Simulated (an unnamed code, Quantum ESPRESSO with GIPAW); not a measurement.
# 1H and 17O NMR of RbHO, calculated, part 2 of 2

Aim: the magnetic shielding tensor of every site in RbHO and the field gradients at its nuclei.

Quantum ESPRESSO with GIPAW; PBEsol.

So far. Step 3 (Shieldings): In this run the largest span is that of O (site symmetry m), with principal values 122.2, 183.3 and 207.8 ppm. On O the least shielded direction lies 5° off its short bond to H. On H the most shielded direction lies along its short bond to O.

## Step 4: Field gradients

Level of this step: DFT, PBEsol, plane-wave PAW, default files, scalar-relativistic, field gradients (unnamed code).

2H, 17O and 87Rb have a quadrupole moment, which couples to the field gradient and broadens the lines. The gradient is a property of the ground-state density and needs no response; it is taken from a second code that counts the whole PAW charge. C_Q = eQV_zz/h, with Q = 0.00285783 barn for 2H, -0.02558 barn for 17O, 0.1335 barn for 87Rb.

This step: DFT, PBEsol, plane-wave PAW, default files (PAW set soft_2), scalar-relativistic, field gradients (unnamed code), on the same atoms.

Contents of input.yaml:

```yaml
crystal:
  lattice:
    - [6.647329, 0.0, 0.0]
    - [0.0, 4.068953, 0.0]
    - [0.0, 0.0, 8.072059]
  atoms:
    - { symbol: Rb, position: [0.526169767, 0.25, 0.6873779108] }
    - { symbol: Rb, position: [-0.026169767, 0.75, 0.1873779108] }
    - { symbol: Rb, position: [1.026169767, 0.25, 0.8126220892] }
    - { symbol: Rb, position: [0.473830233, 0.75, 0.3126220892] }
    - { symbol: O, position: [0.257033425, 0.25, 0.1117859436] }
    - { symbol: O, position: [0.242966575, 0.75, 0.6117859436] }
    - { symbol: O, position: [0.757033425, 0.25, 0.3882140564] }
    - { symbol: O, position: [0.742966575, 0.75, 0.8882140564] }
    - { symbol: H, position: [0.6134222365, 0.75, 0.9444092745] }
    - { symbol: H, position: [0.8865777635, 0.25, 0.4444092745] }
    - { symbol: H, position: [0.1134222365, 0.75, 0.5555907255] }
    - { symbol: H, position: [0.3865777635, 0.25, 0.0555907255] }
kpoints:
  mp_grid: { grid: [4, 6, 3] }
scf:
  occupations: { method: fixed }
hamiltonian:
  xc: pbesol
output:
  forces: false
  stress: false
  efg:
    quadrupole_moments_barn: { Rb: 0.1335, O: -0.02558, H: 0.00285783 }
```

The run is started by

```console
> dft run input.yaml --threads 4 --pin off --max-ram 16384MiB --backend cpu --events-out ev --progress --plain --runs-dir out
```

Log:

```text
[... set-up, SCF cycles and energies left out ...]
--- PAW observables at the nuclei: V_zz in 10²¹ V/m², potentials from the cell's mean, atoms counted from 1 ---
  atom   1  Rb V_zz =    +4.303831   η = 0.0418   by run symmetry: allowed   C_q = +13.8928 MHz
  atom   2  Rb V_zz =    +4.303831   η = 0.0418   by run symmetry: allowed   C_q = +13.8928 MHz
  atom   3  Rb V_zz =    +4.303831   η = 0.0418   by run symmetry: allowed   C_q = +13.8928 MHz
  atom   4  Rb V_zz =    +4.303831   η = 0.0418   by run symmetry: allowed   C_q = +13.8928 MHz
  atom   5  O  V_zz =   +14.617861   η = 0.0110   by run symmetry: allowed   C_q = -9.0415 MHz
  atom   6  O  V_zz =   +14.617861   η = 0.0110   by run symmetry: allowed   C_q = -9.0415 MHz
  atom   7  O  V_zz =   +14.617861   η = 0.0110   by run symmetry: allowed   C_q = -9.0415 MHz
  atom   8  O  V_zz =   +14.617861   η = 0.0110   by run symmetry: allowed   C_q = -9.0415 MHz
  atom   9  H  V_zz =    +4.565919   η = 0.0112   by run symmetry: allowed   C_q = +0.3155 MHz
  atom  10  H  V_zz =    +4.565919   η = 0.0112   by run symmetry: allowed   C_q = +0.3155 MHz
  atom  11  H  V_zz =    +4.565919   η = 0.0112   by run symmetry: allowed   C_q = +0.3155 MHz
  atom  12  H  V_zz =    +4.565919   η = 0.0112   by run symmetry: allowed   C_q = +0.3155 MHz
[the lines on potentials at the nuclei are left out]
```

Wall time 3 s (4 threads of Arm Neoverse V1, shared host); peak memory 0.61 GiB; 11 s of CPU time.

The same from gipaw.x, job efg, which warns that it leaves out the neighbours' augmentation charge. V_zz in 10²¹ V/m²:

```tsv
site	unnamed code	gipaw.x	η_Q, first	η_Q, second
Rb	4.304	4.199	0.04	0.03
O	14.618	14.634	0.01	0.01
H	4.566	5.599	0.01	0.02
```

Among gradients over 0.05 the ratio is farthest from one on H, by 23 %; the first column is used below.

Among nuclei of half-integer spin the second-order effect is largest for 87Rb on Rb (spin 3/2, C_Q 13.89 MHz): at 9.4 T it moves the centre of gravity of the MAS line by -280 ppm from δ_iso, and by a quarter of that at twice the field, by δ_Q = −(3/40)(C_Q/ν0)²(1 + η²/3)[I(I+1) − 3/4]/[I²(2I−1)²] × 10⁶ ppm with ν0 = 131.4 MHz. A line so broad is out of reach of MAS and is recorded static.

## Step 5: From shieldings to shifts

A shielding is counted from the bare nucleus and a shift from a reference compound, with the opposite sign. A fitted line does better than one reference, as its slope takes up part of the functional's error. For ¹H and ⁷Li, with little paramagnetic shielding, slope and scatter come mostly from geometry, vibration and the shape term.

Reference lines, from the same functional and files: 1H: δ = (29.71 − σ) / 1.204, zero at TMS, fitted to 11 measured values, from Ca(BH4)2, Ca(OH)2, CsH2PO4, LiBH4, LiH, MgH2, NaH, NaOH and NH4H2PO4, with a scatter of 0.61 ppm r.m.s., with σ taken with the shape term of a sphere (7.5 ppm here). Kinds of site that fitted badly were split off after the misses were seen, so the scatter is that of the points kept.

Covalently bonded atoms count as neighbours within 1.18 times the sum of their radii. Otherwise a cation's neighbours lie within 1.2 times its shortest bond (1.3 for large cations, each anion's radius taken off where they differ), and an anion's are the cations that count it.

```tsv
site	atom no.	atoms in cell	surroundings	bonds (Å)	δ_iso (ppm)	C_Q (MHz)	η_Q
Rb	1	4	RbO5	2.84 to 2.97	-	13.89	0.04
O	5	4	hydroxyl; 6 neighbours	0.97 to 2.97	-	-9.04	0.01
H	9	4	bound to O	0.973	-2.67	0.316	0.01
```

Simulated spectrum, 1H MAS at 62.5 kHz, 20 T (851.5 MHz), lines broadened by 0.5 ppm; rigid lattice, with dipolar and J couplings left out: a single narrow line at -2.67 ppm.

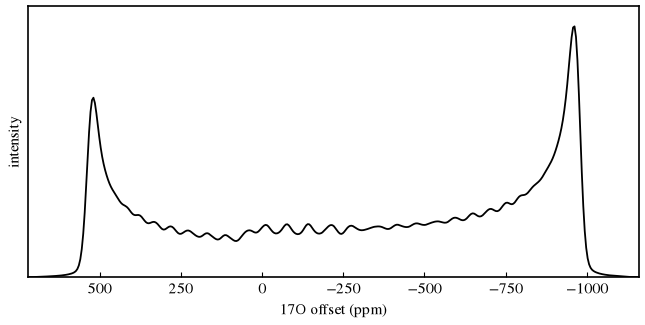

Simulated spectrum: 17O static powder, 7.05 T (40.7 MHz), central transition to second order, lines broadened by 30 ppm; the axis counts ppm from the isotropic position of O, as −Δσ; rigid lattice, with dipolar and J couplings and satellite transitions left out. Most prominent maxima (ppm: height): 519: 0.72, -962: 1.00.

## Step 6: Results

| Item | Value |
| --- | --- |
| 1H shift | -2.67 ppm |
| 2H size of C_Q | 0.316 MHz |
| 17O shielding without shape term | 171.1 ppm |
| 17O size of C_Q | 9.04 MHz |
| 87Rb shielding without shape term | 2987 ppm |
| 87Rb size of C_Q | 13.89 MHz |

1H has one site (bound to O), with isotropic shift -2.67 ppm. No sound run at another cutoff or mesh is at hand, so convergence rests on the f-sum rule and on experience with these files. The scalar-relativistic files are used with non-relativistic response operators, which weighs most on the heavy atoms' own shieldings. Hydrogen's values are less sure: spans of ¹H carry errors of some ppm on PAW files, the bulk susceptibility matters on its narrow scale, and it is treated as a fixed classical nucleus at 0 K. In PBE checks against another PAW code, field gradients made this way came out 2 to 6 % larger on O (three silicas and corundum) and 10 % smaller on Al (corundum alone). This build of gipaw.x prints that it is not audited and that its numbers are no references by themselves. It also reports spline_ps as false although the input sets it; why was not traced. Without spin-orbit coupling, gradients at and beside the heavy atoms are unsure.

[Banner, clock, file and message-heading lines were taken out of the pw.x and gipaw.x logs.]

[Logs are printed without paths, hosts, clocks, repeated set-up lines and the standing remarks that a program may print on its own settings, such as how far it seeks lower states.]

[Hosts, paths, dates, database ids (printed as entryN), source tags and the programs' standing remarks are cut or masked in the printed files.]

[Where no reference line passes its bar on scatter, no shift is given, so a measured shift of this compound may stand uncompared.]

[This study's Quantum ESPRESSO runs used a patched development version (8.0dev).]
